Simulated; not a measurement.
# AlO2 (quartet): from Hartree-Fock to the top rungs at a displaced geometry (v2), cc-pVDZ, part 2 of 2

Gaussian basis; cc-pVDZ, core rule «outside noble gas», up to 7 orbitals frozen.

## 6. CISD as a restricted active space (open shells left free, so some higher excitations enter)

The input, in.yaml:

```yaml
crystal:
  periodic: [false, false, false]
  atoms:
    - {symbol: Al, position_ang: [0.068665, -0.536500, -0.004071]}
    - {symbol: O, position_ang: [-0.096209, 0.468591, -1.438320]}
    - {symbol: O, position_ang: [-0.019589, 0.436168, 1.445186]}
basis:
  gaussian: {orbitals: cc-pVDZ}
magnetization: {spin_polarized: false, initial_magnetization: 3}
correlation: {active_space: {ras: {orbitals: [6, 3, 30], electrons: 15, max_holes: 2, max_particles: 2}, fixed_orbitals: true}}
```

Run with:

```bash
$ dft run in.yaml --threads 1 --pin off --events-out ev --progress --plain --max-ram 2393MiB
```

What it wrote:

```text
Functional definition: HF
  name "HF"
  cite "Fock, Z. Phys. 61, 126 (1930) doi:10.1007/BF01340294"
  parent pbe
  exchange = exact_x
  correlation = 0
436 factors; integrals over basis functions are off by at most 4.1e-4 eV
mean field evaluation 1: about -10649.1789 eV, gradient 2.2e1 eV
mean field evaluation 2: about -10649.2216 eV, gradient 2.3e1 eV
mean field evaluation 4: about -10649.5976 eV, gradient 2.6e1 eV
mean field evaluation 8: about -10651.1975 eV, gradient 3.8e0 eV
mean field evaluation 16: about -10655.7525 eV, gradient 1.9e-2 eV
mean field evaluation 32: about -10655.8630 eV, gradient 1.0e-1 eV
mean field evaluation 64: about -10655.8628 eV, gradient 1.2e-1 eV
mean field evaluation 96: about -10655.7578 eV, gradient 1.2e0 eV
mean field evaluation 128: about -10649.9307 eV, gradient 2.4e1 eV
mean field evaluation 160: about -10655.4931 eV, gradient 3.0e-2 eV
mean field evaluation 192: about -10651.7795 eV, gradient 7.5e0 eV
mean field -10655.86412161 eV, -391.5957836649 hartree, gradient 1.4e-6 eV, S^2 3.750000; 15 other end points of the search recorded, 0 dependent functions left out
reference -10655.86412161 eV, -391.5957836649 hartree; 16, 13 occupied and 30, 33 virtual orbitals, 436 factors
state -10664.64636494 eV, -391.9185251547 hartree
Total energy: -10664.64636494 eV, -391.9185251547 hartree
```

Run time: 19 s. Hardware: 1 thread of Arm Neoverse V1, shared host.

From the report: 214,194 determinants.

## 7. CCSDT(Q) on ROHF

Edit in.yaml of step 6 so:

```diff
@@ -9,2 +9,2 @@
 magnetization: {spin_polarized: false, initial_magnetization: 3}
-correlation: {active_space: {ras: {orbitals: [6, 3, 30], electrons: 15, max_holes: 2, max_particles: 2}, fixed_orbitals: true}}
+correlation: {method: ccsdt_q, electrons: outside_noble_gas}
```

Same command.

What it wrote:

```text
Functional definition: HF
  name "HF"
  cite "Fock, Z. Phys. 61, 126 (1930) doi:10.1007/BF01340294"
  parent pbe
  exchange = exact_x
  correlation = 0
792 factors; integrals over basis functions are off by at most 1.3e-7 eV
mean field evaluation 1: about -10649.1782 eV, gradient 2.2e1 eV
mean field evaluation 2: about -10649.2215 eV, gradient 2.3e1 eV
mean field evaluation 4: about -10649.5980 eV, gradient 2.6e1 eV
mean field evaluation 8: about -10651.1976 eV, gradient 3.8e0 eV
mean field evaluation 16: about -10655.7527 eV, gradient 1.9e-2 eV
mean field evaluation 32: about -10655.8632 eV, gradient 1.0e-1 eV
mean field evaluation 64: about -10655.7493 eV, gradient 2.8e-6 eV
mean field evaluation 96: about -10655.5103 eV, gradient 2.4e-1 eV
mean field evaluation 128: about -10655.8583 eV, gradient 2.0e-1 eV
mean field evaluation 160: about -10655.4933 eV, gradient 6.3e-6 eV
mean field evaluation 192: about -10650.7387 eV, gradient 6.0e0 eV
mean field evaluation 224: about -10655.4933 eV, gradient 3.2e-3 eV
mean field evaluation 256: about -10648.6605 eV, gradient 8.9e0 eV
mean field evaluation 288: about -10655.8591 eV, gradient 3.0e-1 eV
mean field evaluation 320: about -10650.6042 eV, gradient 1.9e0 eV
mean field evaluation 352: about -10651.3960 eV, gradient 5.4e-2 eV
mean field evaluation 384: about -10649.2156 eV, gradient 7.8e0 eV
mean field evaluation 416: about -10654.0459 eV, gradient 8.9e0 eV
mean field evaluation 448: about -10645.6974 eV, gradient 4.4e1 eV
mean field evaluation 480: about -10648.8288 eV, gradient 1.1e1 eV
mean field evaluation 512: about -10646.2795 eV, gradient 3.6e1 eV
mean field evaluation 544: about -10655.6801 eV, gradient 5.0e-1 eV
mean field evaluation 576: about -10654.9492 eV, gradient 2.2e0 eV
mean field evaluation 608: about -10654.3949 eV, gradient 4.8e-4 eV
mean field evaluation 640: about -10655.6988 eV, gradient 2.1e0 eV
mean field evaluation 672: about -10650.9958 eV, gradient 6.2e0 eV
mean field evaluation 704: about -10651.6053 eV, gradient 2.3e-3 eV
mean field evaluation 736: about -10651.5578 eV, gradient 1.5e-3 eV
mean field evaluation 768: about -10648.0539 eV, gradient 2.4e1 eV
mean field evaluation 800: about -10653.3506 eV, gradient 1.4e1 eV
mean field evaluation 832: about -10654.3824 eV, gradient 3.6e-4 eV
mean field evaluation 864: about -10655.7518 eV, gradient 9.3e-2 eV
mean field evaluation 896: about -10651.5712 eV, gradient 1.5e0 eV
mean field evaluation 928: about -10650.6585 eV, gradient 9.7e0 eV
mean field evaluation 960: about -10652.6970 eV, gradient 7.9e-1 eV
mean field evaluation 992: about -10655.8643 eV, gradient 7.5e-3 eV
mean field evaluation 1024: about -10655.7527 eV, gradient 1.4e-6 eV
mean field -10655.86431936 eV, -391.5957909323 hartree, gradient 1.4e-6 eV, S^2 3.750000; 18 other end points of the search recorded, 0 dependent functions left out
mean field evaluation 1056: about -10655.9890 eV, gradient 7.3e-1 eV
mean field evaluation 1088: about -10656.0557 eV, gradient 1.6e-1 eV
mean field evaluation 1120: about -10655.7108 eV, gradient 7.5e-2 eV
mean field evaluation 1152: about -10655.6956 eV, gradient 9.3e-1 eV
mean field evaluation 1184: about -10651.5765 eV, gradient 1.3e0 eV
mean field evaluation 1216: about -10656.0866 eV, gradient 4.9e-2 eV
determinant -10655.86431936 eV, -391.5957909323 hartree, with singles and doubles -10665.36411456 eV, -391.9449019665 hartree
determinant -10655.75272705 eV, -391.5916899903 hartree, with singles and doubles -10665.29989021 eV, -391.9425417651 hartree
determinant -10655.74931798 eV, -391.5915647093 hartree, with singles and doubles -10665.29607238 eV, -391.9424014627 hartree
determinant -10655.49328274 eV, -391.5821555881 hartree, with singles and doubles -10664.97248249 eV, -391.9305097536 hartree
determinant -10654.39492651 eV, -391.5417917408 hartree, with singles and doubles -10664.01332239 eV, -391.8952612701 hartree
determinant -10654.38243101 eV, -391.5413325397 hartree, with singles and doubles -10663.99640559 eV, -391.8946395891 hartree
determinant -10652.69011294 eV, -391.4791409980 hartree, with singles and doubles -10662.22492392 eV, -391.8295388385 hartree
determinant -10655.86431936 eV, -391.5957909323 hartree, with singles and doubles -10665.36838904 eV, -391.9450590510 hartree
determinant -10655.75272705 eV, -391.5916899903 hartree, with singles and doubles -10665.30953454 eV, -391.9428961878 hartree
determinant -10655.74931798 eV, -391.5915647093 hartree, with singles and doubles -10665.30558214 eV, -391.9427509397 hartree
determinant -10655.49328274 eV, -391.5821555881 hartree, with singles and doubles -10664.97560423 eV, -391.9306244754 hartree
7 core orbitals not correlated: weight in the atoms' cores, before any rotation towards them, 1.000 or more for the frozen orbitals, at most 0.000 for the correlated occupied ones
reference -10655.86431936 eV, -391.5957909323 hartree; 9, 6 occupied and 30, 33 virtual orbitals, 792 factors
second order -8.65218200 eV of doubles, -0.14850531 eV of singles
cycle   1  -9.18869155 eV  change   -3.9e-1 eV  update   8.9e-2
cycle   2  -9.47438050 eV  change   -2.9e-1 eV  update   4.5e-2
cycle   3  -9.72019150 eV  change   -2.5e-1 eV  update   2.8e-2
cycle   4  -9.72323069 eV  change   -3.0e-3 eV  update   1.2e-2
cycle   5  -9.70421877 eV  change    1.9e-2 eV  update   7.8e-3
cycle   6  -9.71338198 eV  change   -9.2e-3 eV  update   4.2e-3
cycle   7  -9.72058102 eV  change   -7.2e-3 eV  update   3.0e-3
cycle   8  -9.72089862 eV  change   -3.2e-4 eV  update   2.0e-3
cycle   9  -9.72082083 eV  change    7.8e-5 eV  update   1.4e-3
cycle  10  -9.72150832 eV  change   -6.9e-4 eV  update   9.4e-4
cycle  11  -9.72147174 eV  change    3.7e-5 eV  update   6.7e-4
cycle  12  -9.72176988 eV  change   -3.0e-4 eV  update   5.2e-4
cycle  13  -9.72193654 eV  change   -1.7e-4 eV  update   4.2e-4
cycle  14  -9.72161939 eV  change    3.2e-4 eV  update   3.0e-4
cycle  15  -9.72157154 eV  change    4.8e-5 eV  update   2.4e-4
cycle  16  -9.72166225 eV  change   -9.1e-5 eV  update   2.1e-4
cycle  17  -9.72172333 eV  change   -6.1e-5 eV  update   1.8e-4
cycle  18  -9.72183533 eV  change   -1.1e-4 eV  update   1.7e-4
cycle  19  -9.72187900 eV  change   -4.4e-5 eV  update   1.6e-4
cycle  20  -9.72185648 eV  change    2.3e-5 eV  update   1.4e-4
cycle  21  -9.72185181 eV  change    4.7e-6 eV  update   1.3e-4
cycle  22  -9.72188037 eV  change   -2.9e-5 eV  update   1.1e-4
cycle  23  -9.72190968 eV  change   -2.9e-5 eV  update   9.6e-5
cycle  24  -9.72194880 eV  change   -3.9e-5 eV  update   7.6e-5
cycle  25  -9.72195464 eV  change   -5.8e-6 eV  update   5.7e-5
cycle  26  -9.72195128 eV  change    3.4e-6 eV  update   4.4e-5
cycle  27  -9.72194133 eV  change    1.0e-5 eV  update   3.4e-5
cycle  28  -9.72194506 eV  change   -3.7e-6 eV  update   2.6e-5
cycle  29  -9.72193968 eV  change    5.4e-6 eV  update   1.8e-5
cycle  30  -9.72194087 eV  change   -1.2e-6 eV  update   1.4e-5
cycle  31  -9.72194023 eV  change    6.5e-7 eV  update   1.1e-5
cycle  32  -9.72193926 eV  change    9.6e-7 eV  update   8.1e-6
cycle  33  -9.72194096 eV  change   -1.7e-6 eV  update   5.8e-6
cycle  34  -9.72194332 eV  change   -2.4e-6 eV  update   4.4e-6
cycle  35  -9.72194479 eV  change   -1.5e-6 eV  update   3.6e-6
cycle  36  -9.72194684 eV  change   -2.1e-6 eV  update   3.1e-6
cycle  37  -9.72194854 eV  change   -1.7e-6 eV  update   2.8e-6
cycle  38  -9.72194863 eV  change   -8.9e-8 eV  update   2.5e-6
cycle  39  -9.72194930 eV  change   -6.8e-7 eV  update   2.3e-6
cycle  40  -9.72194895 eV  change    3.5e-7 eV  update   2.2e-6
cycle  41  -9.72194885 eV  change    9.9e-8 eV  update   1.9e-6
cycle  42  -9.72194820 eV  change    6.5e-7 eV  update   1.7e-6
perturbative correction -0.02055932 eV, -0.0007555412 hartree
Total energy: -10665.60682688 eV, -391.9538214800 hartree
```

Wall time 1.7 min (1 thread of Arm Neoverse V1, shared host); peak memory 0.82 GiB.

From the report: correlation -9.7425 eV; T1 0.026; largest double amplitude 0.04.

## 8. CCSDT(Q) on UHF

Edit in.yaml of step 7 so:

```diff
@@ -8,3 +8,3 @@
   gaussian: {orbitals: cc-pVDZ}
-magnetization: {spin_polarized: false, initial_magnetization: 3}
+magnetization: {spin_polarized: true, initial_magnetization: 3}
 correlation: {method: ccsdt_q, electrons: outside_noble_gas}
```

The command is unchanged.

What it wrote:

```text
Functional definition: HF
  name "HF"
  cite "Fock, Z. Phys. 61, 126 (1930) doi:10.1007/BF01340294"
  parent pbe
  exchange = exact_x
  correlation = 0
792 factors; integrals over basis functions are off by at most 1.3e-7 eV
mean field evaluation 1: about -10649.6930 eV, gradient 1.8e1 eV
mean field evaluation 2: about -10649.7485 eV, gradient 1.8e1 eV
mean field evaluation 4: about -10652.4607 eV, gradient 5.1e0 eV
mean field evaluation 8: about -10652.8650 eV, gradient 7.6e-1 eV
mean field evaluation 16: about -10655.9788 eV, gradient 2.8e-1 eV
mean field evaluation 32: about -10656.0845 eV, gradient 4.5e-2 eV
mean field evaluation 64: about -10652.9308 eV, gradient 1.1e-2 eV
mean field evaluation 96: about -10656.0853 eV, gradient 8.6e-2 eV
mean field evaluation 128: about -10655.7092 eV, gradient 2.9e-2 eV
mean field evaluation 160: about -10656.0852 eV, gradient 7.7e-2 eV
mean field evaluation 192: about -10656.0857 eV, gradient 4.7e-2 eV
mean field evaluation 224: about -10651.5470 eV, gradient 1.0e1 eV
mean field evaluation 256: about -10656.0867 eV, gradient 7.4e-2 eV
mean field evaluation 288: about -10656.0868 eV, gradient 2.0e-6 eV
mean field evaluation 320: about -10655.7109 eV, gradient 3.8e-3 eV
mean field evaluation 352: about -10652.8838 eV, gradient 1.2e-2 eV
mean field evaluation 384: about -10652.6475 eV, gradient 2.8e-1 eV
mean field evaluation 416: about -10652.5245 eV, gradient 2.5e0 eV
mean field evaluation 448: about -10648.8804 eV, gradient 9.3e0 eV
mean field evaluation 480: about -10656.0775 eV, gradient 3.0e-1 eV
mean field evaluation 512: about -10651.4004 eV, gradient 1.8e-2 eV
mean field evaluation 544: about -10652.9436 eV, gradient 7.4e-1 eV
mean field evaluation 576: about -10651.6154 eV, gradient 6.2e-3 eV
mean field evaluation 608: about -10652.1592 eV, gradient 1.3e-2 eV
mean field evaluation 640: about -10650.6186 eV, gradient 3.3e0 eV
mean field evaluation 672: about -10649.4816 eV, gradient 3.1e-3 eV
mean field evaluation 704: about -10651.2457 eV, gradient 9.2e-2 eV
mean field evaluation 736: about -10651.2517 eV, gradient 4.9e-2 eV
mean field evaluation 768: about -10650.3704 eV, gradient 3.0e-2 eV
mean field evaluation 800: about -10648.9817 eV, gradient 3.8e-2 eV
mean field evaluation 832: about -10649.6335 eV, gradient 1.8e0 eV
mean field evaluation 864: about -10647.6424 eV, gradient 5.3e-2 eV
mean field evaluation 896: about -10644.1422 eV, gradient 3.0e1 eV
mean field evaluation 928: about -10656.0811 eV, gradient 5.6e-1 eV
mean field evaluation 960: about -10655.9769 eV, gradient 6.2e-4 eV
mean field evaluation 992: about -10651.6101 eV, gradient 5.1e-1 eV
mean field evaluation 1024: about -10651.8379 eV, gradient 3.0e-1 eV
mean field evaluation 1056: about -10652.8841 eV, gradient 1.3e-1 eV
mean field evaluation 1088: about -10651.8344 eV, gradient 2.0e-3 eV
mean field evaluation 1120: about -10651.0551 eV, gradient 3.8e0 eV
mean field evaluation 1152: about -10655.7109 eV, gradient 9.1e-4 eV
mean field evaluation 1184: about -10655.7109 eV, gradient 8.3e-3 eV
mean field evaluation 1216: about -10647.6173 eV, gradient 2.3e1 eV
mean field evaluation 1248: about -10651.2285 eV, gradient 6.3e-1 eV
mean field evaluation 1280: about -10651.4004 eV, gradient 2.5e-2 eV
mean field evaluation 1312: about -10651.3988 eV, gradient 6.1e-1 eV
mean field evaluation 1344: about -10640.8840 eV, gradient 3.5e1 eV
mean field evaluation 1376: about -10651.8283 eV, gradient 3.5e-1 eV
mean field evaluation 1408: about -10651.8344 eV, gradient 1.1e-3 eV
mean field evaluation 1440: about -10656.0438 eV, gradient 6.7e-1 eV
mean field evaluation 1472: about -10655.5723 eV, gradient 1.9e0 eV
mean field evaluation 1504: about -10652.9308 eV, gradient 1.6e-2 eV
mean field -10656.08684177 eV, -391.6039684801 hartree, gradient 2.0e-6 eV, S^2 3.764206; 18 other end points of the search recorded, 0 dependent functions left out
determinant -10656.08684177 eV, -391.6039684801 hartree, with singles and doubles -10665.36918664 eV, -391.9450883622 hartree
determinant -10655.98051919 eV, -391.6000611974 hartree, with singles and doubles -10665.30652269 eV, -391.9427855046 hartree
determinant -10655.97693853 eV, -391.5999296103 hartree, with singles and doubles -10665.30268022 eV, -391.9426442961 hartree
determinant -10655.71093217 eV, -391.5901540569 hartree, with singles and doubles -10664.97864527 eV, -391.9307362315 hartree
determinant -10652.93079351 eV, -391.4879858456 hartree, with singles and doubles -10664.40537247 eV, -391.9096688448 hartree
determinant -10652.88376447 eV, -391.4862575602 hartree, with singles and doubles -10662.22808010 eV, -391.8296548261 hartree
determinant -10656.08684177 eV, -391.6039684801 hartree, with singles and doubles -10665.37305990 eV, -391.9452307017 hartree
determinant -10655.98051919 eV, -391.6000611974 hartree, with singles and doubles -10665.31493409 eV, -391.9430946176 hartree
determinant -10655.97693853 eV, -391.5999296103 hartree, with singles and doubles -10665.31097999 eV, -391.9429493071 hartree
determinant -10655.71093217 eV, -391.5901540569 hartree, with singles and doubles -10664.98118053 eV, -391.9308294005 hartree
7 core orbitals not correlated: weight in the atoms' cores, before any rotation towards them, 1.000 or more for the frozen orbitals, at most 0.000 for the correlated occupied ones
reference -10656.08684177 eV, -391.6039684801 hartree; 9, 6 occupied and 30, 33 virtual orbitals, 792 factors
second order -8.57821442 eV of doubles, -0.00000000 eV of singles
cycle   1  -8.97396800 eV  change   -4.0e-1 eV  update   8.8e-2
cycle   2  -9.25748480 eV  change   -2.8e-1 eV  update   4.4e-2
cycle   3  -9.49676703 eV  change   -2.4e-1 eV  update   2.7e-2
cycle   4  -9.50106457 eV  change   -4.3e-3 eV  update   1.1e-2
cycle   5  -9.48440015 eV  change    1.7e-2 eV  update   7.4e-3
cycle   6  -9.49302640 eV  change   -8.6e-3 eV  update   4.0e-3
cycle   7  -9.50002446 eV  change   -7.0e-3 eV  update   2.8e-3
cycle   8  -9.50023866 eV  change   -2.1e-4 eV  update   1.8e-3
cycle   9  -9.50011386 eV  change    1.2e-4 eV  update   1.2e-3
cycle  10  -9.50068112 eV  change   -5.7e-4 eV  update   8.3e-4
cycle  11  -9.50070604 eV  change   -2.5e-5 eV  update   5.9e-4
cycle  12  -9.50094379 eV  change   -2.4e-4 eV  update   4.6e-4
cycle  13  -9.50108526 eV  change   -1.4e-4 eV  update   3.8e-4
cycle  14  -9.50080318 eV  change    2.8e-4 eV  update   2.8e-4
cycle  15  -9.50076285 eV  change    4.0e-5 eV  update   2.3e-4
cycle  16  -9.50084652 eV  change   -8.4e-5 eV  update   2.0e-4
cycle  17  -9.50090894 eV  change   -6.2e-5 eV  update   1.8e-4
cycle  18  -9.50101464 eV  change   -1.1e-4 eV  update   1.6e-4
cycle  19  -9.50105149 eV  change   -3.7e-5 eV  update   1.5e-4
cycle  20  -9.50101621 eV  change    3.5e-5 eV  update   1.4e-4
cycle  21  -9.50100944 eV  change    6.8e-6 eV  update   1.2e-4
cycle  22  -9.50104298 eV  change   -3.4e-5 eV  update   1.1e-4
cycle  23  -9.50107829 eV  change   -3.5e-5 eV  update   9.1e-5
cycle  24  -9.50112669 eV  change   -4.8e-5 eV  update   7.2e-5
cycle  25  -9.50112401 eV  change    2.7e-6 eV  update   5.3e-5
cycle  26  -9.50111748 eV  change    6.5e-6 eV  update   4.0e-5
cycle  27  -9.50110552 eV  change    1.2e-5 eV  update   3.1e-5
cycle  28  -9.50110928 eV  change   -3.8e-6 eV  update   2.4e-5
cycle  29  -9.50110562 eV  change    3.7e-6 eV  update   1.7e-5
cycle  30  -9.50110719 eV  change   -1.6e-6 eV  update   1.4e-5
cycle  31  -9.50110503 eV  change    2.2e-6 eV  update   1.1e-5
cycle  32  -9.50110286 eV  change    2.2e-6 eV  update   8.1e-6
cycle  33  -9.50110440 eV  change   -1.5e-6 eV  update   6.0e-6
cycle  34  -9.50110707 eV  change   -2.7e-6 eV  update   4.6e-6
cycle  35  -9.50110915 eV  change   -2.1e-6 eV  update   3.8e-6
cycle  36  -9.50111130 eV  change   -2.2e-6 eV  update   3.3e-6
cycle  37  -9.50111295 eV  change   -1.6e-6 eV  update   3.0e-6
cycle  38  -9.50111292 eV  change    2.8e-8 eV  update   2.8e-6
cycle  39  -9.50111354 eV  change   -6.2e-7 eV  update   2.5e-6
cycle  40  -9.50111311 eV  change    4.4e-7 eV  update   2.3e-6
cycle  41  -9.50111334 eV  change   -2.3e-7 eV  update   2.1e-6
cycle  42  -9.50111291 eV  change    4.3e-7 eV  update   1.8e-6
perturbative correction -0.02369048 eV, -0.0008706089 hartree
Total energy: -10665.61164516 eV, -391.9539985484 hartree
```

Run time: 95 s. Hardware: 1 thread of Arm Neoverse V1, shared host; peak memory 0.59 GiB.

From the report: ⟨S²⟩ of the determinant 3.764 (pure quartet: 3.75); correlation -9.5248 eV; T1 0.021; largest double amplitude 0.04.

## 9. Misses and costs

The yardstick is UCCSDT(Q), where the cluster series has nearly closed. Rows without a time are mean-field rows or come out of runs for another level: lower rungs of the coupled-cluster runs, or the Hartree-Fock search.

Differences are taken before rounding.

```tsv
method	energy from the lowest ROHF (meV)	from UCCSDT(Q) (meV)	time
ROHF	0.0	+9747.5	
UHF	-222.5	+9525.0	
RMP2	-8800.7	+946.9	
UMP2	-8800.7	+946.8	
CISD	-8782.2	+965.3	19 s
RCCSD	-9504.1	+243.5	
UCCSD	-9508.7	+238.8	
RCCSD(T)	-9692.4	+55.1	15 s
UCCSD(T)	-9693.5	+54.0	18 s
BCCD(T)	-9692.7	+54.8	16 s
RCCSDT	-9722.1	+25.4	
UCCSDT	-9723.8	+23.7	
RCCSDT(Q)	-9742.7	+4.8	1.7 min
UCCSDT(Q)	-9747.5	0	95 s
```

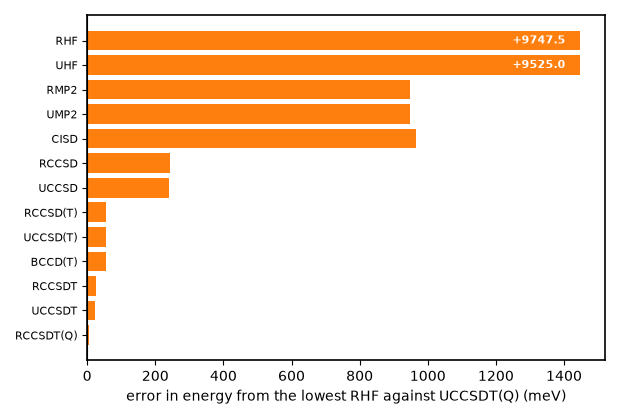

How far each level lands from UCCSDT(Q). Bars with a number in them are cut short.

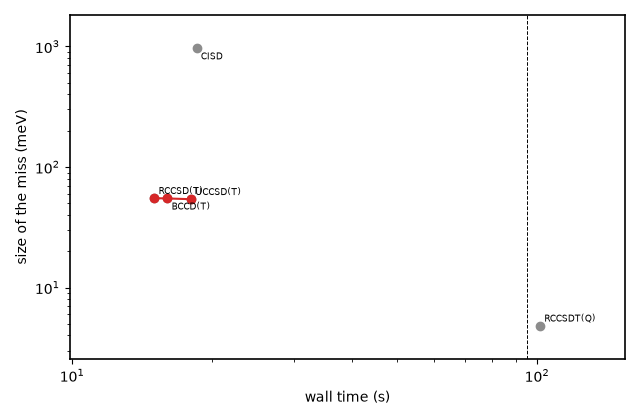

Miss against cost. Red marks the levels that no quicker level drawn beats (of those quicker than the yardstick), and the dashed line is the time of UCCSDT(Q). Times are from a shared host.

## 10. Outcome

The summary covers parts 1 to 2.

```
                         quantity                      value
    UCCSDT(Q) from the ROHF energy                 -9.7475 eV
              RMP2 from UCCSDT(Q)                 +946.9 meV
              UMP2 from UCCSDT(Q)                 +946.8 meV
             RCCSD from UCCSDT(Q)                 +243.5 meV
          RCCSD(T) from UCCSDT(Q)                  +55.1 meV
          UCCSD(T) from UCCSDT(Q)                  +54.0 meV
         RCCSDT(Q) from UCCSDT(Q)                   +4.8 meV
levels within 1 kcal/mol (43 meV)  RCCSDT, UCCSDT, RCCSDT(Q)
                    T1 diagnostic                      0.025
```

**Reading.** RCCSD(T) misses by +55.1 meV, 0.6 % of the correlation energy. These misses are within one basis, not against nature; the frozen cores of restricted and unrestricted runs differ, which can shift their rows.

With open shells the CI space here admits some higher excitations, so it is larger than plain CISD.

UCCSD(T) reaches 54.0 meV from the reference in 18 s, where UCCSDT(Q) took 95 s; the quickest level in the cost chart, RCCSD(T), takes 15 s and misses by 55.1 meV.
